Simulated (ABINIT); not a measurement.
# Optical-spectrum calculation of Sr (part 1 of 2)

System: Sr (Fm-3m, 1 atom in the cell).
Method: Kohn-Sham DFT of a periodic cell, LDA, PseudoDojo NC SR LDA v0.4.1 standard, no spin polarisation (ABINIT 10.8.3).

The structure derives from an entry of the Crystallography Open Database.

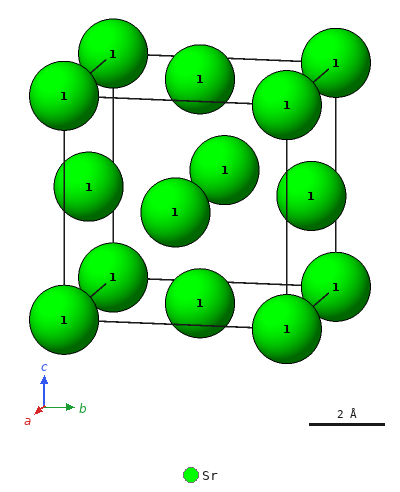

*The input geometry (spheres-only view of the cell 4 times as large as that of the calculation, set on its symmetry axes, seen slightly off an axis; atoms are numbered from 1 in the order of the input). An atom can appear more than once, as a periodic image.*

### The input
```
# Datasets
ndtset 3

# Pseudopotentials
pp_dirpath "./"
pseudos "Sr.upf"

# Structure
acell 3*1.0 Angstrom
rprim
     0.0000000000     3.0423500000     3.0423500000
     3.0423500000     0.0000000000     3.0423500000
     3.0423500000     3.0423500000     0.0000000000
ntypat 1
znucl 38
natom 1
typat 1
xred
            0.0            0.0            0.0

# Plane-wave basis
ecut 26.0

# k points
ngkpt 8 8 8
nshiftk 4
shiftk
     0.5000000000     0.5000000000     0.5000000000
     0.5000000000     0.0000000000     0.0000000000
     0.0000000000     0.5000000000     0.0000000000
     0.0000000000     0.0000000000     0.5000000000
istwfk *1

# Exchange and correlation
ixc 7

# Bands and occupations
occopt 7
tsmear 0.00499791

# SCF cycle
nstep 80

# Output
iomode 3
prteig 0
prtebands 0

# Dataset 1: ground state
nband1 9
tolvrs1 1.0e-12
prtden1 1
prtwf1 0
kptopt1 1

# Dataset 2: empty bands at fixed density
iscf2 -3
getden2 1
nband2 21
nbdbuf2 4
tolwfr2 1.0e-12
nstep2 120
prtden2 0
kptopt2 1

# Dataset 3: wave functions and velocity matrix elements in the full zone
optdriver3 8
wfk_task3 "wfk_optics_fullbz"
getwfk3 2
nband3 17
kptopt3 1
prtevk3 1
inclvkb3 2
```

### File optic.abi
```
&FILES
 ddkfile_1 = 'runo_DS3_1_EVK.nc',
 ddkfile_2 = 'runo_DS3_2_EVK.nc',
 ddkfile_3 = 'runo_DS3_3_EVK.nc',
 wfkfile = 'runo_DS3_WFK.nc'
/
&PARAMETERS
 broadening = 0.001837,
 domega = 0.002,
 maxomega = 0.8,
 scissor = 0.000000,
 tolerance = 0.002
/
&COMPUTATIONS
 num_lin_comp = 1,
 lin_comp = 11,
 num_nonlin_comp = 0
/
```

Run on 1 thread of Arm Neoverse V1, 112 GiB of memory available, shared host.

Launch command:
```bash
abinit run.abi > log 2>&1
optic optic.abi > optic.log 2>&1
```

### Output
```
.Version 10.8.3 of ABINIT
 DATASET    1 : space group Fm -3 m (#225); Bravais cF (face-center cubic)
================================================================================
 Values of the parameters that define the memory need for DATASET  1.
     intxc =       0    ionmov =       0      iscf =       7    lmnmax =       6
     lnmax =       6     mgfft =      40  mpssoang =       3    mqgrid =    3001
     natom =       1  nloc_mem =       1    nspden =       1   nspinor =       1
    nsppol =       1      nsym =      48    n1xccc =    2501    ntypat =       1
    occopt =       7   xclevel =       1
       mpw =        2421          nfft =       64000          nkpt =          60
================================================================================
================================================================================

 DATASET    2 : space group Fm -3 m (#225); Bravais cF (face-center cubic)
================================================================================
 Values of the parameters that define the memory need for DATASET  2.
     intxc =       0    ionmov =       0      iscf =      -3    lmnmax =       6
     lnmax =       6     mgfft =      40  mpssoang =       3    mqgrid =    3001
     natom =       1  nloc_mem =       1    nspden =       1   nspinor =       1
    nsppol =       1      nsym =      48    n1xccc =    2501    ntypat =       1
    occopt =       7   xclevel =       1
       mpw =        2421          nfft =       64000          nkpt =          60
================================================================================
================================================================================

 DATASET    3 : space group Fm -3 m (#225); Bravais cF (face-center cubic)
================================================================================
 Values of the parameters that define the memory need for DATASET  3.
     intxc =       0    ionmov =       0      iscf =       7    lmnmax =       6
     lnmax =       6     mgfft =      40  mpssoang =       3    mqgrid =    3001
     natom =       1  nloc_mem =       1    nspden =       1   nspinor =       1
    nsppol =       1      nsym =      48    n1xccc =    2501    ntypat =       1
    occopt =       7   xclevel =       1
       mpw =        2421          nfft =       64000          nkpt =          60
================================================================================
================================================================================

--------------------------------------------------------------------------------
------------- Echo of variables that govern the present computation ------------
--------------------------------------------------------------------------------
 -outvars: echo values of preprocessed input variables --------
            acell      1.8897261259E+00  1.8897261259E+00  1.8897261259E+00 Bohr
              amu      8.76200000E+01
             ecut      2.60000000E+01 Hartree
           getden1          0
           getden2          1
           getden3          0
           getwfk1          0
           getwfk2          0
           getwfk3          2
             iscf1          7
             iscf2         -3
             iscf3          7
              ixc           7
           jdtset        1    2    3
                       outvar_i_n : Printing only first  50 k-points.
         kptrlatt        8   -8    8     -8    8    8     -8   -8    8
          kptrlen      9.19873325E+01
            natom           1
            nband1          9
            nband2         21
            nband3         17
           nbdbuf1          0
           nbdbuf2          4
           nbdbuf3          0
           ndtset           3
            ngfft          40      40      40
             nkpt          60
            nstep1         80
            nstep2        120
            nstep3         80
             nsym          48
           ntypat           1
                       prtocc : prtvol=0, do not print more k-points.
                       prtocc : prtvol=0, do not print more k-points.
                       prtocc : prtvol=0, do not print more k-points.
           occopt           7
        optdriver1          0
        optdriver2          0
        optdriver3          8
           prtden1          1
           prtden2          0
           prtden3          1
        prtebands           0
           prteig           0
           prtevk1          0
           prtevk2          0
           prtevk3          1
            prtwf1          0
            prtwf2          1
            prtwf3          1
            rprim      0.0000000000E+00  3.0423500000E+00  3.0423500000E+00
                       3.0423500000E+00  0.0000000000E+00  3.0423500000E+00
                       3.0423500000E+00  3.0423500000E+00  0.0000000000E+00
           shiftk      5.00000000E-01  5.00000000E-01  5.00000000E-01
          spgroup         225
           tolvrs1     1.00000000E-12
           tolvrs2     0.00000000E+00
           tolvrs3     0.00000000E+00
           tolwfr1     0.00000000E+00
           tolwfr2     1.00000000E-12
           tolwfr3     0.00000000E+00
           tsmear      4.99791000E-03 Hartree
            typat      1
         wfk_task1          0
         wfk_task2          0
         wfk_task3          7
                       outvars : Printing only first  50 k-points.
            znucl       38.00000

================================================================================

 chkinp: Checking input parameters for consistency, jdtset=   1.

 chkinp: Checking input parameters for consistency, jdtset=   2.

 chkinp: Checking input parameters for consistency, jdtset=   3.

================================================================================
== DATASET  1 ==================================================================

--- !DatasetInfo
iteration_state: {dtset: 1, }
dimensions: {natom: 1, nkpt: 60, mband: 9, nsppol: 1, nspinor: 1, nspden: 1, mpw: 2421, }
cutoff_energies: {ecut:  26.0, pawecutdg:  -1.0, }
electrons: {nelect:   1.00000000E+01, charge:   0.00000000E+00, occopt:   7.00000000E+00, tsmear:   4.99791000E-03, }
meta: {optdriver: 0, ionmov: 0, optcell: 0, iscf: 7, paral_kgb: 0, }
...

 Exchange-correlation functional for the present dataset will be:
  LDA: Perdew-Wang 92 LSD fit to Ceperley-Alder data - ixc=7
  J.P.Perdew and Y.Wang, PRB 45, 13244 (1992)

 Real(R)+Recip(G) space primitive vectors, cartesian coordinates (Bohr,Bohr^-1):
 R(1)=  0.0000000  5.7492083  5.7492083  G(1)= -0.0869685  0.0869685  0.0869685
 R(2)=  5.7492083  0.0000000  5.7492083  G(2)=  0.0869685 -0.0869685  0.0869685
 R(3)=  5.7492083  5.7492083  0.0000000  G(3)=  0.0869685  0.0869685 -0.0869685
 Unit cell volume ucvol=  3.8006171E+02 bohr^3
 Angles (23,13,12)=  6.00000000E+01  6.00000000E+01  6.00000000E+01 degrees

 getcut: wavevector=  0.0000  0.0000  0.0000  ngfft=  40  40  40
         ecut(hartree)=     26.000   => boxcut(ratio)=   2.14331

--- Pseudopotential description ------------------------------------------------
- pspini: atom type   1  psp file is ./Sr.upf
  38.00000  10.00000  180309                  znucl, zion, pspdat
12 -1012 2 -1 1812                            pspcod,pspxc,lmax,lloc,mmax
     nproj     2     2     2

   1.22206777E+02                                ecore*ucvol(ha*bohr**3)
--------------------------------------------------------------------------------

================================================================================

--- !BeginCycle
iteration_state: {dtset: 1, }
solver: {iscf: 7, nstep: 80, nline: 4, wfoptalg: 0, }
tolerances: {tolvrs: 1.00E-12, }
...

     iter   Etot(hartree)      deltaE(h)  residm     vres2
 ETOT  1  -34.262335390743    -3.426E+01 2.517E-02 2.917E-01
 ETOT  2  -34.267691360661    -5.356E-03 2.657E-03 1.455E-02
 ETOT  3  -34.267692121839    -7.612E-07 1.255E-03 8.310E-04
 ETOT  4  -34.267692170813    -4.897E-08 3.841E-04 5.154E-05
 ETOT  5  -34.267692174599    -3.786E-09 3.384E-04 6.400E-07
 ETOT  6  -34.267692174657    -5.781E-11 3.359E-04 1.605E-08
 ETOT  7  -34.267692174660    -2.593E-12 1.077E-04 6.468E-10
 ETOT  8  -34.267692174660    -2.416E-13 5.283E-04 1.429E-11
 ETOT  9  -34.267692174658     1.748E-12 1.364E-04 4.394E-14

 At SCF step    9       vres2   =  4.39E-14 < tolvrs=  1.00E-12 =>converged.

 Cartesian components of stress tensor (hartree/bohr^3)
  sigma(1 1)=  7.58026888E-05  sigma(3 2)=  0.00000000E+00
  sigma(2 2)=  7.58026888E-05  sigma(3 1)=  0.00000000E+00
  sigma(3 3)=  7.58026888E-05  sigma(2 1)=  0.00000000E+00
```
